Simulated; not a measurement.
# CuAu: single points about a listed cell, part 2 of 2

Aim: see how energy, forces, stress and gap of CuAu answer to further strains and shifts, swapped elements. Nothing is relaxed unless a step says so.

DFT PBE, scalar-relativistic, plane waves, PAW.

## (4) Substitution of an element, cell strained: Cu → Ni

input.yaml

```yaml
crystal:
  lattice:
    - [1.3705989821, 0.7913156912, 4.0424625827]
    - [-1.3705989821, 0.7913156912, 4.0424625827]
    - [0.0, -1.5826313825, 4.0424625827]
  atoms:
    - { symbol: Ni, position: [0.5, 0.5, 0.5], spin: 0.52 }
    - { symbol: Au, position: [0.0, 0.0, 0.0] }
basis:
  ecutwfc: 420
kpoints:
  mp_grid: { grid: [18, 18, 18] }
hamiltonian:
  xc: pbe
scf:
  occupations: { method: gaussian, width: 0.1 }
output:
  forces: true
  stress: true
  eigenvalues: true
  populations: true
  write_density: true
  write_potential: true
  elf: true
  volumetric_format: npy
magnetization:
  spin_polarized: true
```

Run with:

```sh
$ dft run input.yaml --threads 1 --pin off --max-ram 1331MiB --backend cpu --events-out ev --progress --plain --runs-dir out
```

Output:

```text
Warning: RAYON_NUM_THREADS=1 ignored (pool sized by the plan → 1); use --threads N
basis.fft_grid_basis auto: the FFT boxes are laid along the combinations [[1, -1, 0], [0, 1, 0], [0, -1, 1]] of the cell's own vectors, 2.741, 4.341 and 2.741 Å long. The dense box has 20×30×20 points. Along the cell's own vectors, as sized, it would have 30×30×30, 2.25 times as many. Of the 12 symmetry operations that the crystal satisfies within crystal.symmetry.tolerance (time reversal apart; of a slab, those that keep its plane) the dense box along the cell's own vectors carries 12, and the one as laid loses 8 of those. basis.fft_grid_basis: typed keeps the cell's own vectors: state it where this run's energies or levels are differenced outside the engine with another run's, or held beside a run that keeps those vectors. Those combinations have planes normal to reciprocal vector 3, as the cell's own vectors have. Each planar average written beside output.write_density, output.write_potential has a row for each plane of the box: 20. The volumetric files lie along those combinations, not along the cell's own vectors: a cube or XSF file states them, and fields.json those of NumPy files.
Engine: dft, x86_64-unknown-linux-gnu
Pseudopotentials: kind: paw
Pseudopotential: Ni, paw, valence charge 18, recommended cutoff 420 eV (normal), Ni.paw
Pseudopotential: Au, paw, valence charge 19, recommended cutoff 420 eV (normal), Au.paw
Functional definition: PBE
  parameter kappa = 0.804
  parameter beta = 0.06672455060314922
  exchange = pbe_x(kappa = kappa, mu = beta*pi^2/3)
  correlation = pbe_c(beta = beta)
Crystal: 2 atoms, lattice volume = 26.306 Å³
Basis set: ecut = 420 eV, 529 PW (Γ), FFT grids on a1−a2, a2, −a2+a3, exchange–correlation on 40×60×40 points (8 copies of the dense FFT grid, shifted against one another)
Bands: 23, of which v1, the nominal top of the filled ones, is band 19 counted from 1 (18 counted from 0)
Symmetry: 12 space group operations
Space group: R-3m (ITA 166), of the structure as read, at distance tolerance 3.0e-5 Å
Magnetic group: BNS 166.97 (UNI 1327), of the structure as read, at distance tolerance 3.0e-5 Å
k-points: 580 of 5832
Non-local potential: Ni, projectors of the file, l = 0: 3, l = 1: 2, l = 2: 3, l = 3: 1
Non-local potential: Au, projectors of the file, l = 0: 3, l = 1: 2, l = 2: 2, l = 3: 1
PAW form: soft (Blöchl's): semilocal exchange-correlation on the pseudo side does not see the compensation charge
PAW one-centre angular grid: Ni, 590 points (default); XC on 64 Gauss nodes
PAW one-centre angular grid: Au, 590 points (default); XC on 64 Gauss nodes
Initial density: superposition of atomic densities (chi_scale 0.1, normalization cell)
Starting moments: Σ|m| = 0.52 μB on 1 of 2 sites
Initial wavefunctions: pseudopotential atomic-orbital guess
Functional: x = pbe(κ = 0.804, μ = 0.2195149727645171), c = pbe(β = 0.06672455060314922)
SCF iter   1: F=—  HF=-18987.266043 eV  |F-HF|=—  |Δ(HF+E_count)|=         —  Δρ=8.36e-2 (↑6.09e-2 ↓8.36e-2)  dr2=8.16e0  dr2_m=7.81e-2  M=0.306 μB ∫|m|=0.330 μB  β_m=0.30  ethr=3.10e-3  ⟨swp⟩=4.4  Hψ=98221  notcnv=0
Mixer restart at iter 1: flushing history
preconditioner: auto → Kerker (q_TF=auto, 2.888 Å⁻¹)  [metal: Δε(μ)=0.001 eV  Ē_g=10.217 eV  σ=0.100 eV  W_gap=0.00  n_scr=14 (ndim 8)  ℏωp=33.2 eV  f_vac=0.000  D(μ)=2.82/eV (n_scr^D=28)]
spin=Collinear: Kerker preconditioning applied to the charge; magnetization (m = ρ↑ − ρ↓) channel mixes plain (no charge-response kernel on spin).
SCF iter   2: F=—  HF=-18988.021727 eV  |F-HF|=—  |Δ(HF+E_count)|=   7.56e-1  Δρ=4.00e-2 (↑3.36e-2 ↓4.00e-2)  dr2=2.74e0  dr2_m=4.78e-3  M=0.398 μB ∫|m|=0.431 μB  β_m=0.45  ethr=3.10e-3  ⟨swp⟩=2.9  Hψ=50191  notcnv=0  defer=301
SCF iter   3: F=—  HF=-18988.465347 eV  |F-HF|=—  |Δ(HF+E_count)|=   4.44e-1  Δρ=3.96e-2 (↑1.83e-2 ↓3.96e-2)  dr2=1.22e0  dr2_m=3.61e-2  M=0.280 μB ∫|m|=0.329 μB  β_m=0.42  ethr=3.10e-3  ⟨swp⟩=2.2  Hψ=43182  notcnv=0  defer=307
SCF iter   4: F=—  HF=-18988.536283 eV  |F-HF|=—  |Δ(HF+E_count)|=   7.09e-2  Δρ=1.64e-2 (↑9.81e-3 ↓1.64e-2)  dr2=2.36e-1  dr2_m=1.53e-2  M=0.272 μB ∫|m|=0.333 μB  β_m=0.71  ethr=3.10e-3  ⟨swp⟩=2.2  Hψ=38278  notcnv=0  defer=339
SCF iter   5: F=—  HF=-18988.465442 eV  |F-HF|=—  |Δ(HF+E_count)|=   7.08e-2  Δρ=5.89e-3 (↑4.17e-3 ↓5.89e-3)  dr2=1.08e-2  dr2_m=3.11e-3  M=0.253 μB ∫|m|=0.314 μB  β_m=0.69  ethr=6.39e-4  ⟨swp⟩=3.0  Hψ=53450  notcnv=0  defer=345
SCF iter   6: F=—  HF=-18988.483839 eV  |F-HF|=—  |Δ(HF+E_count)|=   1.84e-2  Δρ=1.15e-2 (↑2.24e-3 ↓1.15e-2)  dr2=2.23e-2  dr2_m=7.51e-3  M=0.300 μB ∫|m|=0.364 μB  β_m=0.69  ethr=2.92e-5  ⟨swp⟩=2.3  Hψ=47714  notcnv=0  defer=340
SCF iter   7: F=—  HF=-18988.486807 eV  |F-HF|=—  |Δ(HF+E_count)|=   2.97e-3  Δρ=3.40e-3 (↑2.65e-3 ↓3.40e-3)  dr2=9.66e-4  dr2_m=2.07e-3  M=0.339 μB ∫|m|=0.411 μB  β_m=0.85  ethr=2.92e-5  ⟨swp⟩=2.2  Hψ=48460  notcnv=0  defer=343
SCF iter   8: F=—  HF=-18988.486751 eV  |F-HF|=—  |Δ(HF+E_count)|=   5.51e-5  Δρ=1.74e-3 (↑1.31e-3 ↓1.74e-3)  dr2=3.09e-4  dr2_m=5.31e-4  M=0.346 μB ∫|m|=0.421 μB  β_m=0.92  ethr=2.61e-6  ⟨swp⟩=2.0  Hψ=33404  notcnv=0  defer=334
SCF iter   9: F=—  HF=-18988.486790 eV  |F-HF|=—  |Δ(HF+E_count)|=   3.86e-5  Δρ=5.33e-4 (↑1.91e-4 ↓5.33e-4)  dr2=6.52e-5  dr2_m=2.56e-5  M=0.352 μB ∫|m|=0.429 μB  β_m=0.96  ethr=8.35e-7  ⟨swp⟩=1.8  Hψ=30459  notcnv=0  defer=334
SCF iter  10: F=—  HF=-18988.486795 eV  |F-HF|=—  |Δ(HF+E_count)|=   4.89e-6  Δρ=6.85e-5 (↑6.85e-5 ↓3.90e-5)  dr2=2.04e-6  dr2_m=1.11e-7  M=0.353 μB ∫|m|=0.431 μB  β_m=0.98  ethr=1.76e-7  ⟨swp⟩=2.1  Hψ=35178  notcnv=0  defer=333
SCF iter  11: F=—  HF=-18988.486796 eV  |F-HF|=—  |Δ(HF+E_count)|=   1.05e-6  Δρ=2.33e-5 (↑2.18e-5 ↓2.33e-5)  dr2=3.96e-7  dr2_m=6.26e-9  M=0.353 μB ∫|m|=0.431 μB  β_m=0.99  ethr=5.51e-9  ⟨swp⟩=2.0  Hψ=32581  notcnv=0  defer=332
SCF iter  12: F=—  HF=-18988.486796 eV  |F-HF|=—  |Δ(HF+E_count)|=   2.04e-9  Δρ=3.80e-6 (↑1.79e-6 ↓3.80e-6)  dr2=4.30e-9  dr2_m=5.53e-10  M=0.353 μB ∫|m|=0.431 μB  β_m=1.00  ethr=1.07e-9  ⟨swp⟩=2.0  Hψ=32356  notcnv=0  defer=332
SCF iter  13: F=-18988.486796 eV  HF=-18988.486796 eV  |F-HF|=5.19e-9  |Δ(HF+E_count)|=  8.00e-11  Δρ=3.24e-6 (↑1.42e-6 ↓3.24e-6)  dr2=5.07e-9  dr2_m=2.36e-10  M=0.353 μB ∫|m|=0.431 μB  ethr=1.16e-11  ⟨swp⟩=6.6  Hψ=155530  notcnv=0
SCF 1 converged in 13 iterations: F = -18988.486796 eV  dr2 = 5.07e-9
SCF converged after 13 iterations
Magnetization: 0.3534 μB (18.6767 up, 18.3233 down)
Absolute magnetization: 0.4322 μB (∫|ρ↑−ρ↓|, with the PAW one-centre terms)
Spin contamination: 0.0088 ħ² per cell (⟨S²⟩ above its minimum at these occupations)
Per-site moments (μB) at R_I (Å): [(0.378868956835833, 1.058936432104173), (0.004113996309543249, 1.058936432104173)]
Free energy (F): -18988.486796 eV
Harris-Foulkes:  -18988.486796 eV  (|F-HF|=5.19e-9)
Internal energy: -18988.472935 eV  (E = F + TS)
E sigma→0 (E₀):  -18988.479865 eV
Entropy (-TS):   -0.013861 eV (-6.931 meV/atom)
Fermi energy:    21.185619 eV
--- Per-component energies (eV) ---
  E_band       = -427.222500
  E_kinetic    = 891.493690
  E_local      = -5077.884998  (includes V_loc(G=0)·N_el)
  E_nonlocal   = 714.325438
  E_hartree    = 2162.913084
  E_xc         = -314.209279
  E_vxc        = -386.555964  (∫ρ·V_xc dr)
  E_paw        = -11340.557138  (= ΣΔE_a)
  E_vpaw       = -894.432115  (= ΣTr[D̂ρ^β])
  E_aug_tail   = 0.001941  (compensation charges beyond the density's cutoff)
  E_ewald      = -6024.555673
  E_smearing   = -0.013861  (= −TS)
  E_closure    = 0.000000  (closes the sum)
  Σ components = -18988.486796   (vs F -18988.486796, Δ=0.00e0)
--- Forces (eV/Å), atoms counted from 1 ---
  atom   1  Ni     0.00000000     0.00000000    -0.00000000
  atom   2  Au    -0.00000000     0.00000000     0.00000000
  max |Σ_I F_I| component: 5.89e-29 eV/Å
--- Stress (GPa, compression-positive) ---
       21.484697      -0.000000       0.000000
       -0.000000      21.484697      -0.000000
        0.000000      -0.000000      28.426465
  P = ⅓ Tr σ = 23.7986 GPa (237.986 kbar)
--- Band table (eV; the first three rows and the last of 1160) ---
  k-point 0 ↑: bands = ["-84.7393", "-81.6882", "-42.1143", "-42.0671", "-42.0671", "-36.2201", "-36.0354", "-36.0354", "10.8917", "14.0746", "15.9925", "15.9925", "17.4200", "17.4200", "19.2227", "20.0528", "20.0528", "20.8505", "20.8505", "21.3873", "27.8785", "36.1183", "39.6048"]
  k-point 1 ↑: bands = ["-84.7388", "-81.6881", "-42.1140", "-42.0688", "-42.0676", "-36.2191", "-36.0448", "-36.0377", "11.0048", "14.1386", "15.9407", "16.0687", "17.3021", "17.4195", "19.2409", "20.0163", "20.0715", "20.3986", "20.8282", "22.0137", "27.9061", "36.2440", "38.9299"]
  k-point 2 ↑: bands = ["-84.7373", "-81.6876", "-42.1131", "-42.0738", "-42.0688", "-36.2164", "-36.0718", "-36.0445", "11.3361", "14.3212", "15.8055", "16.2922", "16.9828", "17.4182", "19.2850", "19.8314", "20.0345", "20.1267", "20.7644", "22.9439", "28.0100", "36.2743", "37.6711"]
  k-point 579 ↓: bands = ["-84.7338", "-81.2268", "-41.7142", "-41.5897", "-41.5897", "-36.2137", "-36.0319", "-36.0319", "12.0353", "15.0046", "16.1457", "16.1457", "16.2236", "18.0236", "18.0236", "19.5049", "20.0204", "20.0204", "20.5343", "20.5343", "35.3318", "36.7830", "38.1430"]
--- Löwdin populations: 2 sites ---
  site symbol       q [e]    m [muB]
     0     Ni     17.8295     0.3655
     1     Au     18.7552     0.0114
  spilling = 0.011223 (of n_electrons = 37.000000)
```

Wall time 2.5 min (1 thread of an x86-64 CPU, shared host); peak memory 0.76 GiB.

Site by site:

```
atom  moment in the atom's sphere (μB)  Löwdin electrons
 Ni1                              0.38             17.83
 Au2                              0.00             18.76
```

The Löwdin counts miss 0.42 of the 37 electrons, which the atomic orbitals do not span, so they are no charges.

Axes a, b and c in the maps are those of this run's conventional cell (a, b, c = 2.741, 2.741, 12.127 Å).

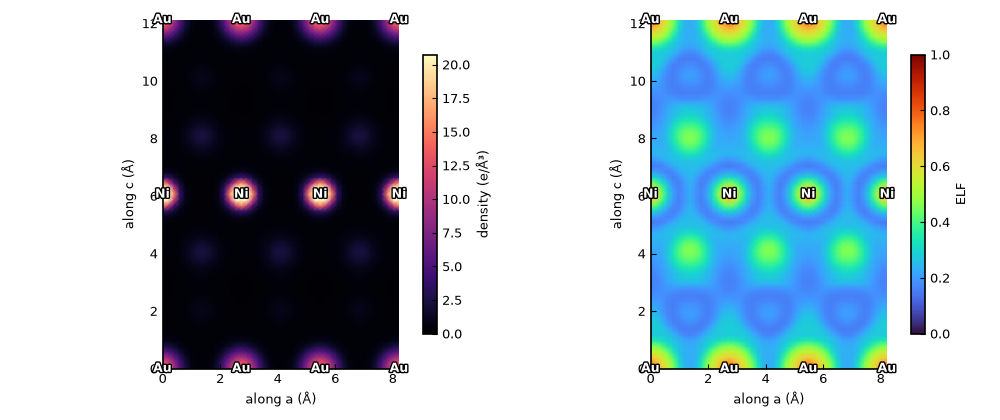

Density (left) and ELF (right) in a lattice plane of the grid's cell (edges 2.74 and 12.13 Å, at 0.000 of the third edge), which holds Ni and Au. Only atoms in the plane are labelled; the density scale stops at 20.74 e/Å³. Both are smooth fields of the valence electrons: close to the nuclei they are not physical.

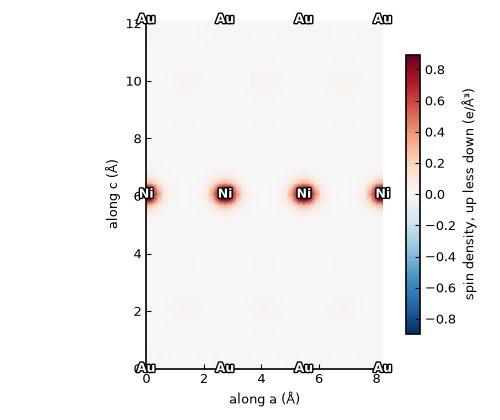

Spin density in a lattice plane of the grid's cell (edges 2.74 and 12.13 Å, at 0.000 of the third edge), which holds Ni and Au.

## (5) One element swapped, cell strained: Au → Pt, first probe

The change: Pt takes all sites of Au, and lengths are scaled by 1.000 as a first guess of the size; strain xx, yy, zz, yz, xz, xy = +3.7, +3.7, +3.7, +0.0, +0.0, +0.0 %.

input.yaml

```yaml
crystal:
  lattice:
    - [1.4965653958, 0.8640424341, 4.4139895727]
    - [-1.4965653958, 0.8640424341, 4.4139895727]
    - [0.0, -1.7280848683, 4.4139895727]
  atoms:
    - { symbol: Cu, position: [0.5, 0.5, 0.5] }
    - { symbol: Pt, position: [0.0, 0.0, 0.0] }
basis:
  ecutwfc: 420
kpoints:
  mp_grid: { grid: [9, 9, 9] }
hamiltonian:
  xc: pbe
scf:
  occupations: { method: gaussian, width: 0.1 }
output:
  forces: true
  stress: true
  eigenvalues: true
```

Run with:

```sh
$ dft run input.yaml --threads 1 --pin off --max-ram 1331MiB --backend cpu --events-out ev --progress --plain --runs-dir out
```

Output (excerpt; [...] marks lines left out):

```text
[...]
SCF converged after 8 iterations
Free energy (F): -19147.938136 eV
[...]
E sigma→0 (E₀):  -19147.935509 eV
Entropy (-TS):   -0.005255 eV (-2.627 meV/atom)
Fermi energy:    14.618903 eV
[...]
--- Forces (eV/Å), atoms counted from 1 ---
  atom   1  Cu    -0.00000000    -0.00000000    -0.00000000
  atom   2  Pt     0.00000000     0.00000000     0.00000000
[...]
--- Stress (GPa, compression-positive) ---
      -24.705506       0.000000       0.000000
        0.000000     -24.705506      -0.000000
       -0.000000      -0.000000     -18.541228
  P = ⅓ Tr σ = -22.6507 GPa (-226.507 kbar)
--- Band table (eV; the first three rows and the last of 85) ---
  k-point 0: bands = ["-96.9312", "-83.0393", "-54.3414", "-54.2988", "-54.2988", "-37.2193", "-37.2193", "-37.1383", "6.9520", "10.2510", "11.9547", "11.9547", "12.4732", "12.4732", "12.9202", "13.3771", "13.3771", "14.3454", "14.3454", "15.6389", "19.8990", "29.5029", "30.2067"]
[...]
```

Run time: 7.9 s. Hardware: 1 thread of an x86-64 CPU, shared host; peak memory 0.38 GiB.

## (6) Summary of results

What follows sums up all 2 parts.

| step | case | energy (meV/atom) | pressure (GPa) | largest force (eV/Å) | gap on the mesh (eV) |
| --- | --- | --- | --- | --- | --- |
| 2 | a change within a subgroup | +0.0 | -7.0 | 1.01 | 0.00 |
| 4 | substitution of an element, cell strained: Cu → Ni | n/a | 23.8 | 0.00 | 0.00 |

Energies are counted from step 2, with the smearing taken to zero. Other atoms or functionals have another zero of energy (n/a). A gap of 0.00 means none on the mesh at this level.

**Reading.** The runs treat Au without spin-orbit coupling.
